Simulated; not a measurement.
# YN: a listed cell, distorted in several ways

How do energy, forces, pressure and gap of YN change under further strains and shifts, swapped elements, other functionals? Each case is one self-consistent run.

Program: an electronic-structure code. Level of theory: DFT PBE, scalar-relativistic, plane waves, PAW. These are calculated values, not measurements.

## (1) The structure to begin with

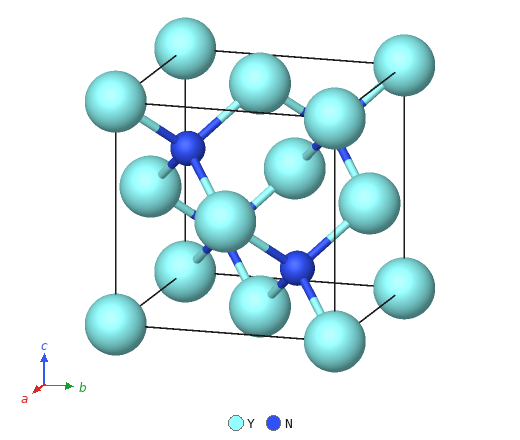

The starting structure, seen slightly off an axis (yttrium teal, nitrogen blue). Atoms on the faces are drawn again on the opposite ones. The cell drawn here is the conventional one.

Coordinates:

```cif
data_structure
_symmetry_space_group_name_H-M 'F-43m'
_symmetry_Int_Tables_number 216
_cell_length_a 5.2960
_cell_length_b 5.2960
_cell_length_c 5.2960
_cell_angle_alpha 90.000
_cell_angle_beta 90.000
_cell_angle_gamma 90.000
_cell_volume 148.54
loop_
_atom_site_label
_atom_site_type_symbol
_atom_site_symmetry_multiplicity
_atom_site_Wyckoff_symbol
_atom_site_fract_x
_atom_site_fract_y
_atom_site_fract_z
_atom_site_occupancy
Y1 Y 4 a 0.00000 0.00000 0.00000 1
N1 N 4 c 0.25000 0.25000 0.25000 1
```

The structure comes from the Materials Project (structure only).

## (2) Another functional, on a distorted cell: PBEsol

What differs from the listed cell: strain xx, yy, zz, yz, xz, xy = +1.5, +1.5, +1.5, +0.0, +0.0, +0.0 %.

Input file input.yaml:

```yaml
crystal:
  lattice:
    - [0.0, 2.6869184971, 2.6869184971]
    - [2.6869184971, 0.0, 2.6869184971]
    - [2.6869184971, 2.6869184971, 0.0]
  atoms:
    - { symbol: "Y", position: [0.0, 0.0, 0.0] }
    - { symbol: "N", position: [0.75, 0.75, 0.75] }
basis:
  ecutwfc: 420
kpoints:
  mp_grid: { grid: [10, 10, 10] }
hamiltonian:
  xc: pbesol
scf:
  occupations: { method: gaussian, width: 0.02 }
output:
  forces: true
  stress: true
  eigenvalues: true
```

Run with:

```bash
> dft run input.yaml --threads 1 --pin off --max-ram 1331MiB --backend cpu --events-out ev --progress --plain --runs-dir out
```

Standard output (excerpt; [...] marks lines left out):

```text
Warning: RAYON_NUM_THREADS=1 ignored (pool sized by the plan → 1); use --threads N
[...]
Pseudopotentials: kind: paw
Pseudopotential: Y, paw, valence charge 11, recommended cutoff 420 eV (normal), Y.paw
Pseudopotential: N, paw, valence charge 5, recommended cutoff 420 eV (normal), N.paw
Functional definition: PBEsol
[...]
Crystal: 2 atoms, lattice volume = 38.797 Å³
Basis set: ecut = 420 eV, 749 PW (Γ), exchange–correlation on 54×54×54 points (8 copies of the dense FFT grid, shifted against one another)
Bands: 12, of which v1, the nominal top of the filled ones, is band 8 counted from 1 (7 counted from 0)
Symmetry: 24 space group operations
Space group: F-43m (ITA 216), of the structure as read, at distance tolerance 3.4e-5 Å
k-points: 47 of 1000 (time reversal used)
[...]
SCF iter   1: F=—  HF=-4176.546470 eV  |F-HF|=—  |Δ(HF+E_count)|=         —  Δρ=1.13e-2  dr2=5.77e-2  ethr=1.77e-3  ⟨swp⟩=6.3  Hψ=3056  notcnv=0
[...]
SCF iter   6: F=-4176.534763 eV  HF=-4176.534763 eV  |F-HF|=3.47e-10  |Δ(HF+E_count)|=   2.04e-9  Δρ=1.11e-6  dr2=4.86e-10  ethr=5.76e-11  ⟨swp⟩=1.0  Hψ=1726  notcnv=0
[...]
SCF converged after 6 iterations
Free energy (F): -4176.534763 eV
[...]
E sigma→0 (E₀):  -4176.534763 eV
Fermi energy:    8.484712 eV
[...]
--- Forces (eV/Å), atoms counted from 1 ---
  atom   1  Y     -0.00000000     0.00000000     0.00000000
  atom   2  N      0.00000000    -0.00000000     0.00000000
[...]
--- Stress (GPa, compression-positive) ---
       -8.491141       0.000000      -0.000000
       -0.000000      -8.491141       0.000000
       -0.000000       0.000000      -8.491141
  P = ⅓ Tr σ = -8.4911 GPa (-84.911 kbar)
--- Band table (eV; the first three rows and the last of 47) ---
  k-point 0: bands = ["-32.8122", "-12.7237", "-12.7237", "-12.7237", "-4.0721", "6.1786", "6.1786", "6.1786", "9.3997", "12.8204", "12.8204", "15.7790"]
[...]
```

Wall time 4.9 s (1 thread of an x86-64 CPU, shared host); peak memory 0.33 GiB.

## (3) Substitution of an element, cell strained: N → P, first probe

The change: P takes all sites of N, and lengths are scaled by 1.083 as a first guess of the size; strain xx, yy, zz, yz, xz, xy = +4.6, +4.6, +4.6, +0.0, +0.0, +0.0 %.

Input file input.yaml:

```yaml
crystal:
  lattice:
    - [0.0, 2.999742346, 2.999742346]
    - [2.999742346, 0.0, 2.999742346]
    - [2.999742346, 2.999742346, 0.0]
  atoms:
    - { symbol: "Y", position: [0.0, 0.0, 0.0] }
    - { symbol: P, position: [0.75, 0.75, 0.75] }
basis:
  ecutwfc: 420
kpoints:
  mp_grid: { grid: [6, 6, 6] }
hamiltonian:
  xc: pbe
scf:
  occupations: { method: gaussian, width: 0.1 }
output:
  forces: true
  stress: true
  eigenvalues: true
```

Run with:

```bash
> dft run input.yaml --threads 1 --pin off --max-ram 1331MiB --backend cpu --events-out ev --progress --plain --runs-dir out
```

Standard output (excerpt; [...] marks lines left out):

```text
[...]
SCF converged after 6 iterations
Free energy (F): -4606.358891 eV
[...]
E sigma→0 (E₀):  -4606.358891 eV
Fermi energy:    7.236756 eV
[...]
--- Forces (eV/Å), atoms counted from 1 ---
  atom   1  Y     -0.00000000     0.00000000     0.00000000
  atom   2  P     -0.00000000     0.00000000    -0.00000000
[...]
--- Stress (GPa, compression-positive) ---
       10.280543       0.000000      -0.000000
        0.000000      10.280543       0.000000
       -0.000000       0.000000      10.280543
  P = ⅓ Tr σ = 10.2805 GPa (102.805 kbar)
--- Band table (eV; the first three rows and the last of 16) ---
  k-point 0: bands = ["-34.6186", "-14.6600", "-14.6600", "-14.6600", "-2.4539", "5.3908", "5.3908", "5.3908", "9.8740", "10.0057", "10.0057", "13.9291"]
[...]
```

Wall time 4.1 s (1 thread of an x86-64 CPU, shared host); peak memory 0.32 GiB.

## (4) Substitution of an element, cell strained: N → P

input.yaml: that of step 3 with these lines changed.

```diff
@@ -11,3 +11,3 @@
 kpoints:
-  mp_grid: { grid: [6, 6, 6] }
+  mp_grid: { grid: [8, 8, 8] }
 hamiltonian:
@@ -15,3 +15,3 @@
 scf:
-  occupations: { method: gaussian, width: 0.1 }
+  occupations: { method: gaussian, width: 0.02 }
 output:
```

Run with:

```bash
> dft run input.yaml --threads 1 --pin off --max-ram 1331MiB --backend cpu --events-out ev --progress --plain --runs-dir out
```

Standard output (excerpt; [...] marks lines left out):

```text
Warning: RAYON_NUM_THREADS=1 ignored (pool sized by the plan → 1); use --threads N
[...]
Pseudopotentials: kind: paw
Pseudopotential: Y, paw, valence charge 11, recommended cutoff 420 eV (normal), Y.paw
Pseudopotential: P, paw, valence charge 5, recommended cutoff 420 eV (normal), P.paw
Functional definition: PBE
[...]
Crystal: 2 atoms, lattice volume = 53.986 Å³
Basis set: ecut = 420 eV, 1067 PW (Γ), exchange–correlation on 60×60×60 points (8 copies of the dense FFT grid, shifted against one another)
Bands: 12, of which v1, the nominal top of the filled ones, is band 8 counted from 1 (7 counted from 0)
Symmetry: 24 space group operations
Space group: F-43m (ITA 216), of the structure as read, at distance tolerance 3.8e-5 Å
k-points: 29 of 512 (time reversal used)
[...]
SCF iter   1: F=—  HF=-4606.360438 eV  |F-HF|=—  |Δ(HF+E_count)|=         —  Δρ=2.05e-3  dr2=4.32e-3  ethr=1.77e-3  ⟨swp⟩=7.6  Hψ=2311  notcnv=0
[...]
SCF iter   6: F=-4606.358788 eV  HF=-4606.358788 eV  |F-HF|=9.38e-10  |Δ(HF+E_count)|=   5.59e-9  Δρ=1.92e-6  dr2=1.94e-9  ethr=6.25e-10  ⟨swp⟩=6.1  Hψ=1594  notcnv=0
[...]
SCF converged after 6 iterations
Free energy (F): -4606.358788 eV
[...]
E sigma→0 (E₀):  -4606.358788 eV
Fermi energy:    7.238378 eV
[...]
--- Forces (eV/Å), atoms counted from 1 ---
  atom   1  Y     -0.00000000     0.00000000     0.00000000
  atom   2  P     -0.00000000     0.00000000     0.00000000
[...]
--- Stress (GPa, compression-positive) ---
       10.283283       0.000000      -0.000000
        0.000000      10.283283       0.000000
       -0.000000       0.000000      10.283283
  P = ⅓ Tr σ = 10.2833 GPa (102.833 kbar)
--- Band table (eV; the first three rows and the last of 29) ---
  k-point 0: bands = ["-34.6187", "-14.6601", "-14.6601", "-14.6601", "-2.4538", "5.3908", "5.3908", "5.3908", "9.8741", "10.0057", "10.0057", "13.9291"]
[...]
```

Wall time 4.5 s (1 thread of an x86-64 CPU, shared host); peak memory 0.33 GiB.

## (5) A distortion of lower symmetry

The change: strain xx, yy, zz, yz, xz, xy = +1.8, +1.8, -7.2, +0.3, +0.3, -0.2 %; atoms moved by 0.03 Å root mean square, at most 0.03 Å.

Input file input.yaml:

```yaml
crystal:
  lattice:
    - [0.0049782268, 2.70473949, 2.46642012]
    - [2.70473949, 0.0049782268, 2.46642012]
    - [2.6916054447, 2.6916054447, 0.0181122721]
  atoms:
    - { symbol: "Y", position: [-0.004656433, -0.004656433, 9.43961e-05] }
    - { symbol: "N", position: [0.754656433, 0.754656433, 0.7499056039] }
basis:
  ecutwfc: 420
kpoints:
  mp_grid: { grid: [10, 10, 10] }
hamiltonian:
  xc: pbe
scf:
  occupations: { method: gaussian, width: 0.02 }
output:
  forces: true
  stress: true
  eigenvalues: true
```

Run with:

```bash
> dft run input.yaml --threads 1 --pin off --max-ram 1331MiB --backend cpu --events-out ev --progress --plain --runs-dir out
```

Standard output (excerpt; [...] marks lines left out):

```text
Warning: RAYON_NUM_THREADS=1 ignored (pool sized by the plan → 1); use --threads N
[...]
Pseudopotentials: kind: paw
Pseudopotential: Y, paw, valence charge 11, recommended cutoff 420 eV (normal), Y.paw
Pseudopotential: N, paw, valence charge 5, recommended cutoff 420 eV (normal), N.paw
Functional definition: PBE
[...]
Crystal: 2 atoms, lattice volume = 35.713 Å³
Basis set: ecut = 420 eV, 689 PW (Γ), exchange–correlation on 50×50×54 points (8 copies of the dense FFT grid, shifted against one another)
Bands: 12, of which v1, the nominal top of the filled ones, is band 8 counted from 1 (7 counted from 0)
Symmetry: 2 space group operations
Space group: Cm (ITA 8), of the structure as read, at distance tolerance 3.3e-5 Å
k-points: 282 of 1000 (time reversal used)
[...]
SCF iter   1: F=—  HF=-4235.547034 eV  |F-HF|=—  |Δ(HF+E_count)|=         —  Δρ=1.71e-3  dr2=1.29e-3  ethr=1.77e-3  ⟨swp⟩=6.4  Hψ=18336  notcnv=0
[...]
SCF iter   6: F=-4235.546670 eV  HF=-4235.546670 eV  |F-HF|=2.16e-10  |Δ(HF+E_count)|=   2.74e-8  Δρ=1.18e-6  dr2=5.11e-10  ethr=7.70e-11  ⟨swp⟩=2.0  Hψ=11594  notcnv=0
[...]
SCF converged after 6 iterations
Free energy (F): -4235.546670 eV
[...]
E sigma→0 (E₀):  -4235.546670 eV
Fermi energy:    9.807368 eV
[...]
--- Forces (eV/Å), atoms counted from 1 ---
  atom   1  Y      0.19678830     0.19678830     0.40016274
  atom   2  N     -0.19678875    -0.19678875    -0.40016965
[...]
--- Stress (GPa, compression-positive) ---
        2.726493       1.958289       0.209185
        1.958289       2.726493       0.209185
        0.209185       0.209185       3.645413
  P = ⅓ Tr σ = 3.0328 GPa (30.328 kbar)
--- Band table (eV; the first three rows and the last of 282) ---
  k-point 0: bands = ["-31.5159", "-11.4029", "-11.3849", "-11.3823", "-3.2089", "7.0408", "7.1080", "7.2266", "10.8263", "13.6993", "14.6503", "16.7485"]
[...]
```

Run time: 20 s. Hardware: 1 thread of an x86-64 CPU, shared host; peak memory 0.46 GiB.

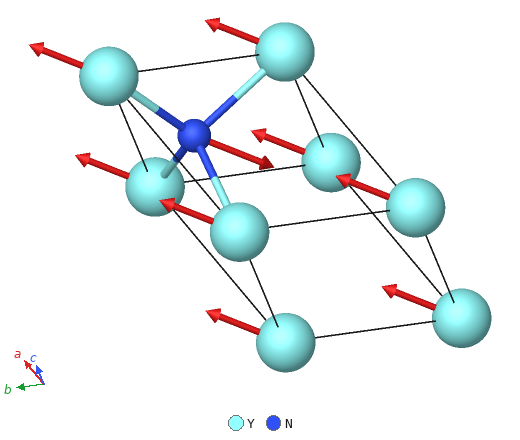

The distorted cell with the forces as red arrows; the longest stands for 0.49 eV/Å.

## (6) A distortion of lower symmetry

The change: strain xx, yy, zz, yz, xz, xy = +3.5, +3.5, +0.5, +0.0, +0.0, +0.0 %.

Input file input.yaml:

```yaml
crystal:
  lattice:
    - [0.0, 2.7404609156, 2.6610211256]
    - [2.7404609156, 0.0, 2.6610211256]
    - [2.7404609156, 2.7404609156, 0.0]
  atoms:
    - { symbol: "Y", position: [0.0, 0.0, 0.0] }
    - { symbol: "N", position: [0.75, 0.75, 0.75] }
basis:
  ecutwfc: 420
kpoints:
  mp_grid: { grid: [10, 10, 10] }
hamiltonian:
  xc: pbe
scf:
  occupations: { method: gaussian, width: 0.02 }
output:
  forces: true
  stress: true
  eigenvalues: true
  populations: true
```

Run with:

```bash
> dft run input.yaml --threads 1 --pin off --max-ram 1331MiB --backend cpu --events-out ev --progress --plain --runs-dir out
```

Standard output (excerpt; [...] marks lines left out):

```text
Warning: RAYON_NUM_THREADS=1 ignored (pool sized by the plan → 1); use --threads N
[...]
Pseudopotentials: kind: paw
Pseudopotential: Y, paw, valence charge 11, recommended cutoff 420 eV (normal), Y.paw
Pseudopotential: N, paw, valence charge 5, recommended cutoff 420 eV (normal), N.paw
Functional definition: PBE
[...]
Crystal: 2 atoms, lattice volume = 39.969 Å³
Basis set: ecut = 420 eV, 781 PW (Γ), exchange–correlation on 54×54×54 points (8 copies of the dense FFT grid, shifted against one another)
Bands: 12, of which v1, the nominal top of the filled ones, is band 8 counted from 1 (7 counted from 0)
Symmetry: 8 space group operations
Space group: I-4m2 (ITA 119), of the structure as read, at distance tolerance 3.4e-5 Å
k-points: 102 of 1000 (time reversal used)
[...]
SCF iter   1: F=—  HF=-4235.494634 eV  |F-HF|=—  |Δ(HF+E_count)|=         —  Δρ=1.45e-3  dr2=7.93e-4  ethr=1.77e-3  ⟨swp⟩=6.4  Hψ=6646  notcnv=0
[...]
SCF iter   6: F=-4235.494465 eV  HF=-4235.494465 eV  |F-HF|=1.13e-9  |Δ(HF+E_count)|=   3.30e-8  Δρ=1.66e-6  dr2=1.52e-9  ethr=1.55e-10  ⟨swp⟩=2.0  Hψ=4109  notcnv=0
[...]
SCF converged after 6 iterations
Free energy (F): -4235.494465 eV
[...]
E sigma→0 (E₀):  -4235.494465 eV
Fermi energy:    8.334054 eV
[...]
--- Forces (eV/Å), atoms counted from 1 ---
  atom   1  Y     -0.00000000    -0.00000000     0.00000000
  atom   2  N      0.00000000     0.00000000     0.00000000
[...]
--- Stress (GPa, compression-positive) ---
       -8.371122       0.000000       0.000000
        0.000000      -8.371122       0.000000
        0.000000       0.000000      -7.263874
  P = ⅓ Tr σ = -8.0020 GPa (-80.020 kbar)
--- Band table (eV; the first three rows and the last of 102) ---
  k-point 0: bands = ["-33.2339", "-13.1274", "-13.1169", "-13.1169", "-4.2386", "6.0760", "6.0760", "6.1246", "9.2372", "12.4221", "12.6926", "15.2995"]
[...]
--- Löwdin populations: 2 sites ---
  site symbol       q [e]
     0      Y     10.1311
     1      N      5.8145
  spilling = 0.003402 (of n_electrons = 16.000000)
```

It took 11 s on 1 thread of an x86-64 CPU, shared host; peak memory 0.37 GiB.

Site by site:

```
atom  Löwdin electrons
  Y1             10.13
  N2              5.81
```

[end of part 1 of 2]
